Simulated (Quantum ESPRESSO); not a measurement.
KBr: band-structure run (part 1 of 2)

The run: band-structure run of KBr (2 atoms in the cell). Method and program: Kohn-Sham DFT of a periodic cell, r2SCAN, SG15 PBE 1.2, no spin polarisation (Quantum ESPRESSO 7.5).

The structure derives from an entry of the Crystallography Open Database.

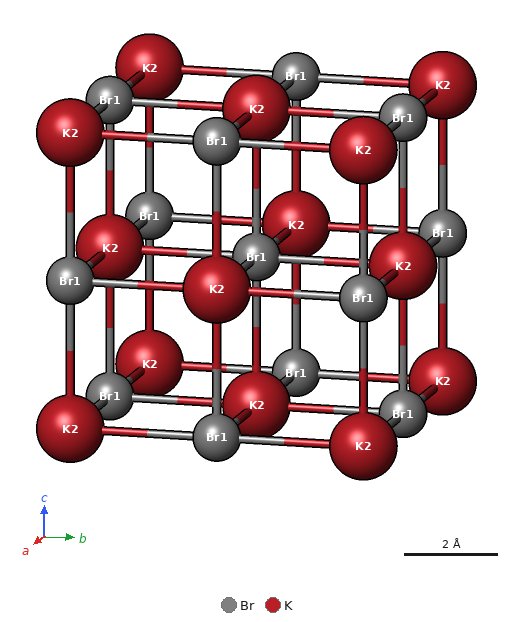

The structure as given in the input (ball-and-stick view of the cell 4 times as large as that of the calculation, set on its symmetry axes, seen slightly off an axis; atoms are numbered from 1 in the order of the input). Near neighbours in the crystal (not all of them lie inside the picture): Br has 6 K at 3.30 Å; K has 6 Br at 3.30 Å.

## Input
```
&CONTROL
  calculation = 'scf'
  prefix = 'pwscf'
  outdir = './tmp'
  pseudo_dir = './pseudo'
  tprnfor = .true.
  tstress = .true.
  disk_io = 'low'
/
&SYSTEM
  ibrav = 0
  nat = 2
  ntyp = 2
  ecutwfc = 70
  nbnd = 14
  input_dft = 'r2scan'
  occupations = 'smearing'
  smearing = 'fd'
  degauss = 0.00367493
  nosym = .true.
/
&ELECTRONS
  conv_thr = 1d-08
  electron_maxstep = 120
  mixing_beta = 0.5
/
ATOMIC_SPECIES
Br    79.9040 Br_ONCV_PBE-1.2.upf
K     39.0983 K_ONCV_PBE-1.2.upf
CELL_PARAMETERS bohr
   0.0000000000    6.2360962113    6.2360962113
   6.2360962113    0.0000000000    6.2360962113
   6.2360962113    6.2360962113    0.0000000000
ATOMIC_POSITIONS bohr
Br     6.2360962113    6.2360962113    6.2360962113
K      0.0000000000    0.0000000000    0.0000000000
K_POINTS automatic
5 5 5 0 0 0
```

## File bands.in
```
&CONTROL
  calculation = 'bands'
  prefix = 'pwscf'
  outdir = './tmp'
  pseudo_dir = './pseudo'
  disk_io = 'low'
  verbosity = 'high'
/
&SYSTEM
  ibrav = 0
  nat = 2
  ntyp = 2
  ecutwfc = 70
  nbnd = 14
  input_dft = 'r2scan'
  occupations = 'smearing'
  smearing = 'fd'
  degauss = 0.00367493
  nosym = .true.
/
&ELECTRONS
  conv_thr = 1d-08
  electron_maxstep = 120
  mixing_beta = 0.5
  diago_full_acc = .true.
  startingwfc = 'random'
/
ATOMIC_SPECIES
Br    79.9040 Br_ONCV_PBE-1.2.upf
K     39.0983 K_ONCV_PBE-1.2.upf
CELL_PARAMETERS bohr
   0.0000000000    6.2360962113    6.2360962113
   6.2360962113    0.0000000000    6.2360962113
   6.2360962113    6.2360962113    0.0000000000
ATOMIC_POSITIONS bohr
Br     6.2360962113    6.2360962113    6.2360962113
K      0.0000000000    0.0000000000    0.0000000000
K_POINTS crystal
60
 0.0000000000  0.0000000000  0.0000000000 1
 0.0625000000  0.0000000000  0.0625000000 1
 0.1250000000  0.0000000000  0.1250000000 1
 0.1875000000  0.0000000000  0.1875000000 1
 0.2500000000  0.0000000000  0.2500000000 1
 0.3125000000  0.0000000000  0.3125000000 1
 0.3750000000  0.0000000000  0.3750000000 1
 0.4375000000  0.0000000000  0.4375000000 1
 0.5000000000  0.0000000000  0.5000000000 1
 0.5000000000  0.0625000000  0.5625000000 1
 0.5000000000  0.1250000000  0.6250000000 1
 0.5000000000  0.1875000000  0.6875000000 1
 0.5000000000  0.2500000000  0.7500000000 1
 0.4375000000  0.3125000000  0.7500000000 1
 0.3750000000  0.3750000000  0.7500000000 1
 0.3375000000  0.3375000000  0.6750000000 1
 0.3000000000  0.3000000000  0.6000000000 1
 0.2625000000  0.2625000000  0.5250000000 1
 0.2250000000  0.2250000000  0.4500000000 1
 0.1875000000  0.1875000000  0.3750000000 1
 0.1500000000  0.1500000000  0.3000000000 1
 0.1125000000  0.1125000000  0.2250000000 1
 0.0750000000  0.0750000000  0.1500000000 1
 0.0375000000  0.0375000000  0.0750000000 1
 0.0000000000  0.0000000000  0.0000000000 1
 0.0625000000  0.0625000000  0.0625000000 1
 0.1250000000  0.1250000000  0.1250000000 1
 0.1875000000  0.1875000000  0.1875000000 1
 0.2500000000  0.2500000000  0.2500000000 1
 0.3125000000  0.3125000000  0.3125000000 1
 0.3750000000  0.3750000000  0.3750000000 1
 0.4375000000  0.4375000000  0.4375000000 1
 0.5000000000  0.5000000000  0.5000000000 1
 0.5250000000  0.4500000000  0.5250000000 1
 0.5500000000  0.4000000000  0.5500000000 1
 0.5750000000  0.3500000000  0.5750000000 1
 0.6000000000  0.3000000000  0.6000000000 1
 0.6250000000  0.2500000000  0.6250000000 1
 0.5833333333  0.2500000000  0.6666666667 1
 0.5416666667  0.2500000000  0.7083333333 1
 0.5000000000  0.2500000000  0.7500000000 1
 0.5000000000  0.2857142857  0.7142857143 1
 0.5000000000  0.3214285714  0.6785714286 1
 0.5000000000  0.3571428571  0.6428571429 1
 0.5000000000  0.3928571429  0.6071428571 1
 0.5000000000  0.4285714286  0.5714285714 1
 0.5000000000  0.4642857143  0.5357142857 1
 0.5000000000  0.5000000000  0.5000000000 1
 0.4821428571  0.4821428571  0.5357142857 1
 0.4642857143  0.4642857143  0.5714285714 1
 0.4464285714  0.4464285714  0.6071428571 1
 0.4285714286  0.4285714286  0.6428571429 1
 0.4107142857  0.4107142857  0.6785714286 1
 0.3928571429  0.3928571429  0.7142857143 1
 0.3750000000  0.3750000000  0.7500000000 1
 0.6250000000  0.2500000000  0.6250000000 1
 0.5937500000  0.1875000000  0.5937500000 1
 0.5625000000  0.1250000000  0.5625000000 1
 0.5312500000  0.0625000000  0.5312500000 1
 0.5000000000  0.0000000000  0.5000000000 1
```

Hardware: 2 threads of Arm Neoverse V1, 24 GiB of memory available, shared host.

Run as:
```bash
OMP_NUM_THREADS=1 mpirun -n 2 pw.x -nk 2 -in pw.in > pw.out
OMP_NUM_THREADS=1 mpirun -n 2 pw.x -nk 2 -in bands.in > bands.out
```

## Output
```
This program is part of the open-source Quantum ESPRESSO suite
     for quantum simulation of materials; please cite
         "P. Giannozzi et al., J. Phys.:Condens. Matter 21 395502 (2009);
         "P. Giannozzi et al., J. Phys.:Condens. Matter 29 465901 (2017);
         "P. Giannozzi et al., J. Chem. Phys. 152 154105 (2020);
          URL
     in publications or presentations arising from this work. More details at

     IMPORTANT: XC functional enforced from input :
     Exchange-correlation= R2SCAN
                           (   0   0   0   0   0 497 498)
     Any further DFT definition will be discarded
     Please, verify this is what you really want

     K-points division:     npool     =       2
     Subspace diagonalization in iterative solution of the eigenvalue problem:
     a serial algorithm will be used

     G-vector sticks info
     --------------------
     sticks:   dense  smooth     PW     G-vecs:    dense   smooth      PW
     Sum        1507    1507    433                38421    38421    5985

     Using Slab Decomposition

     bravais-lattice index     =            0
     lattice parameter (alat)  =       8.8192  a.u.
     unit-cell volume          =     485.0298 (a.u.)^3
     number of atoms/cell      =            2
     number of atomic types    =            2
     number of electrons       =        16.00
     number of Kohn-Sham states=           14
     kinetic-energy cutoff     =      70.0000  Ry
     charge density cutoff     =     280.0000  Ry
     scf convergence threshold =      1.0E-08
     mixing beta               =       0.5000
     number of iterations used =            8  plain     mixing
     Exchange-correlation= R2SCAN
                           (   0   0   0   0   0 497 498)

     celldm(1)=   8.819172  celldm(2)=   0.000000  celldm(3)=   0.000000
     celldm(4)=   0.000000  celldm(5)=   0.000000  celldm(6)=   0.000000

     crystal axes: (cart. coord. in units of alat)
               a(1) = (   0.000000   0.707107   0.707107 )
               a(2) = (   0.707107   0.000000   0.707107 )
               a(3) = (   0.707107   0.707107   0.000000 )

     reciprocal axes: (cart. coord. in units 2 pi/alat)
               b(1) = ( -0.707107  0.707107  0.707107 )
               b(2) = (  0.707107 -0.707107  0.707107 )
               b(3) = (  0.707107  0.707107 -0.707107 )

     PseudoPot. # 1 for Br read from file:
     Br_ONCV_PBE-1.2.upf
     Pseudo is Norm-conserving, Zval =  7.0
     Generated using ONCVPSP code by D. R. Hamann
     Using radial grid of  602 points,  6 beta functions with:
                l(1) =   0
                l(2) =   0
                l(3) =   1
                l(4) =   1
                l(5) =   2
                l(6) =   2

     PseudoPot. # 2 for K  read from file:
     K_ONCV_PBE-1.2.upf
     Pseudo is Norm-conserving, Zval =  9.0
     Generated using ONCVPSP code by D. R. Hamann
     Using radial grid of  602 points,  6 beta functions with:
                l(1) =   0
                l(2) =   0
                l(3) =   1
                l(4) =   1
                l(5) =   2
                l(6) =   2

     atomic species   valence    mass     pseudopotential
     Br                7.00    79.90400     Br( 1.00)
     K                 9.00    39.09830     K ( 1.00)

     No symmetry found

   Cartesian axes

     site n.     atom                  positions (alat units)
         1        Br     tau(   1) = (   0.7071068   0.7071068   0.7071068  )
         2        K      tau(   2) = (   0.0000000   0.0000000   0.0000000  )

     number of k points=    63  Fermi-Dirac smearing, width (Ry)=  0.0037
                       cart. coord. in units 2pi/alat
        k(    1) = (   0.0000000   0.0000000   0.0000000), wk =   0.0160000
        k(    2) = (   0.1414214   0.1414214  -0.1414214), wk =   0.0320000
        k(    3) = (   0.2828427   0.2828427  -0.2828427), wk =   0.0320000
        k(    4) = (   0.1414214  -0.1414214   0.1414214), wk =   0.0320000
        k(    5) = (   0.2828427  -0.0000000   0.0000000), wk =   0.0320000
        k(    6) = (   0.4242641   0.1414214  -0.1414214), wk =   0.0320000
        k(    7) = (  -0.1414214  -0.4242641   0.4242641), wk =   0.0320000
        k(    8) = (   0.0000000  -0.2828427   0.2828427), wk =   0.0320000
        k(    9) = (   0.2828427  -0.2828427   0.2828427), wk =   0.0320000
        k(   10) = (   0.4242641  -0.1414214   0.1414214), wk =   0.0320000
        k(   11) = (   0.5656854  -0.0000000   0.0000000), wk =   0.0320000
        k(   12) = (   0.0000000  -0.5656854   0.5656854), wk =   0.0320000
        k(   13) = (   0.1414214  -0.4242641   0.4242641), wk =   0.0320000
        k(   14) = (  -0.1414214   0.1414214   0.1414214), wk =   0.0320000
        k(   15) = (  -0.0000000   0.2828427   0.0000000), wk =   0.0320000
        k(   16) = (   0.1414214   0.4242641  -0.1414214), wk =   0.0320000
        k(   17) = (  -0.4242641  -0.1414214   0.4242641), wk =   0.0320000
        k(   18) = (  -0.2828427   0.0000000   0.2828427), wk =   0.0320000
        k(   19) = (   0.0000000  -0.0000000   0.2828427), wk =   0.0320000
        k(   20) = (   0.1414214   0.1414214   0.1414214), wk =   0.0320000
        k(   21) = (   0.2828427   0.2828427   0.0000000), wk =   0.0320000
        k(   22) = (  -0.2828427  -0.2828427   0.5656854), wk =   0.0320000
        k(   23) = (  -0.1414214  -0.1414214   0.4242641), wk =   0.0320000
        k(   24) = (   0.1414214  -0.1414214   0.4242641), wk =   0.0320000
        k(   25) = (   0.2828427  -0.0000000   0.2828427), wk =   0.0320000
        k(   26) = (   0.4242641   0.1414214   0.1414214), wk =   0.0320000
        k(   27) = (  -0.1414214  -0.4242641   0.7071068), wk =   0.0320000
        k(   28) = (   0.0000000  -0.2828427   0.5656854), wk =   0.0320000
        k(   29) = (  -0.4242641   0.4242641  -0.1414214), wk =   0.0320000
        k(   30) = (  -0.2828427   0.5656854  -0.2828427), wk =   0.0320000
        k(   31) = (  -0.1414214   0.7071068  -0.4242641), wk =   0.0320000
        k(   32) = (  -0.7071068   0.1414214   0.1414214), wk =   0.0320000
        k(   33) = (  -0.5656854   0.2828427  -0.0000000), wk =   0.0320000
        k(   34) = (  -0.2828427   0.2828427   0.0000000), wk =   0.0320000
        k(   35) = (  -0.1414214   0.4242641  -0.1414214), wk =   0.0320000
        k(   36) = (   0.0000000   0.5656854  -0.2828427), wk =   0.0320000
        k(   37) = (  -0.5656854  -0.0000000   0.2828427), wk =   0.0320000
        k(   38) = (  -0.4242641   0.1414214   0.1414214), wk =   0.0320000
        k(   39) = (  -0.2828427   0.2828427   0.2828427), wk =   0.0320000
        k(   40) = (  -0.1414214   0.4242641   0.1414214), wk =   0.0320000
        k(   41) = (  -0.0000000   0.5656854   0.0000000), wk =   0.0320000
        k(   42) = (  -0.5656854   0.0000000   0.5656854), wk =   0.0320000
        k(   43) = (  -0.4242641   0.1414214   0.4242641), wk =   0.0320000
        k(   44) = (  -0.1414214   0.1414214   0.4242641), wk =   0.0320000
        k(   45) = (   0.0000000   0.2828427   0.2828427), wk =   0.0320000
        k(   46) = (   0.1414214   0.4242641   0.1414214), wk =   0.0320000
        k(   47) = (  -0.4242641  -0.1414214   0.7071068), wk =   0.0320000
        k(   48) = (  -0.2828427   0.0000000   0.5656854), wk =   0.0320000
        k(   49) = (   0.0000000  -0.0000000   0.5656854), wk =   0.0320000
        k(   50) = (   0.1414214   0.1414214   0.4242641), wk =   0.0320000
        k(   51) = (   0.2828427   0.2828427   0.2828427), wk =   0.0320000
        k(   52) = (  -0.2828427  -0.2828427   0.8485281), wk =   0.0320000
        k(   53) = (  -0.1414214  -0.1414214   0.7071068), wk =   0.0320000
        k(   54) = (  -0.5656854   0.5656854  -0.0000000), wk =   0.0320000
        k(   55) = (  -0.4242641   0.7071068  -0.1414214), wk =   0.0320000
        k(   56) = (  -0.2828427   0.8485281  -0.2828427), wk =   0.0320000
        k(   57) = (  -0.8485281   0.2828427   0.2828427), wk =   0.0320000
        k(   58) = (  -0.7071068   0.4242641   0.1414214), wk =   0.0320000
        k(   59) = (  -0.4242641   0.4242641   0.1414214), wk =   0.0320000
        k(   60) = (  -0.2828427   0.5656854   0.0000000), wk =   0.0320000
        k(   61) = (  -0.1414214   0.7071068  -0.1414214), wk =   0.0320000
        k(   62) = (  -0.7071068   0.1414214   0.4242641), wk =   0.0320000
        k(   63) = (  -0.5656854   0.2828427   0.2828427), wk =   0.0320000

     Dense  grid:    38421 G-vectors     FFT dimensions: (  48,  48,  48)

     WARNING: libxc functional with ID  497 depends
      on external parameters: check the user_guide of
      QE if you need to modify them or to check their
      default values.

     WARNING: libxc functional with ID  498 depends
      on external parameters: check the user_guide of
      QE if you need to modify them or to check their
      default values.

     Initial potential from superposition of free atoms

     starting charge      15.7253, renormalised to      16.0000
     Starting wfcs are random

     Self-consistent Calculation

     iteration #  1     ecut=    70.00 Ry     beta= 0.50
     Davidson diagonalization with overlap
     ethr =  1.00E-02,  avg # of iterations = 10.6

     total energy              =     -84.10556820 Ry
     estimated scf accuracy    <       2.39574567 Ry

     iteration #  2     ecut=    70.00 Ry     beta= 0.50
     Davidson diagonalization with overlap
     ethr =  1.00E-02,  avg # of iterations =  1.0

     total energy              =     -84.14889653 Ry
     estimated scf accuracy    <       0.62835392 Ry

     iteration #  3     ecut=    70.00 Ry     beta= 0.50
     Davidson diagonalization with overlap
     ethr =  3.93E-03,  avg # of iterations =  1.0

     total energy              =     -84.15863306 Ry
     estimated scf accuracy    <       0.00346034 Ry

     iteration #  4     ecut=    70.00 Ry     beta= 0.50
     Davidson diagonalization with overlap
     c_bands:  1 eigenvalues not converged
     c_bands:  1 eigenvalues not converged
     c_bands:  1 eigenvalues not converged
     c_bands:  1 eigenvalues not converged
     c_bands:  1 eigenvalues not converged
     ethr =  2.16E-05,  avg # of iterations = 15.8

     total energy              =     -84.16570796 Ry
     estimated scf accuracy    <       0.00114304 Ry

     iteration #  5     ecut=    70.00 Ry     beta= 0.50
     Davidson diagonalization with overlap
     ethr =  7.14E-06,  avg # of iterations =  3.2

     total energy              =     -84.16584148 Ry
     estimated scf accuracy    <       0.00027864 Ry

     iteration #  6     ecut=    70.00 Ry     beta= 0.50
     Davidson diagonalization with overlap
     ethr =  1.74E-06,  avg # of iterations =  5.0

     total energy              =     -84.16585313 Ry
     estimated scf accuracy    <       0.00007425 Ry

     iteration #  7     ecut=    70.00 Ry     beta= 0.50
     Davidson diagonalization with overlap
     ethr =  4.64E-07,  avg # of iterations =  3.5

     total energy              =     -84.16586677 Ry
     estimated scf accuracy    <       0.00000949 Ry

     iteration #  8     ecut=    70.00 Ry     beta= 0.50
     Davidson diagonalization with overlap
     ethr =  5.93E-08,  avg # of iterations =  2.2

     total energy              =     -84.16586817 Ry
     estimated scf accuracy    <       0.00000109 Ry

     iteration #  9     ecut=    70.00 Ry     beta= 0.50
     Davidson diagonalization with overlap
     ethr =  6.78E-09,  avg # of iterations =  3.5

     total energy              =     -84.16586840 Ry
     estimated scf accuracy    <       0.00000043 Ry

     iteration # 10     ecut=    70.00 Ry     beta= 0.50
     Davidson diagonalization with overlap
     ethr =  2.69E-09,  avg # of iterations =  2.0

     End of self-consistent calculation

          k = 0.0000 0.0000 0.0000 (  4813 PWs)   bands (ev):
```

The r2SCAN band structure behind this (2 atoms in its input) needed 5.8 min on 2 MPI ranks of Arm Neoverse V1. The machine was shared with other jobs, which can slow a run.
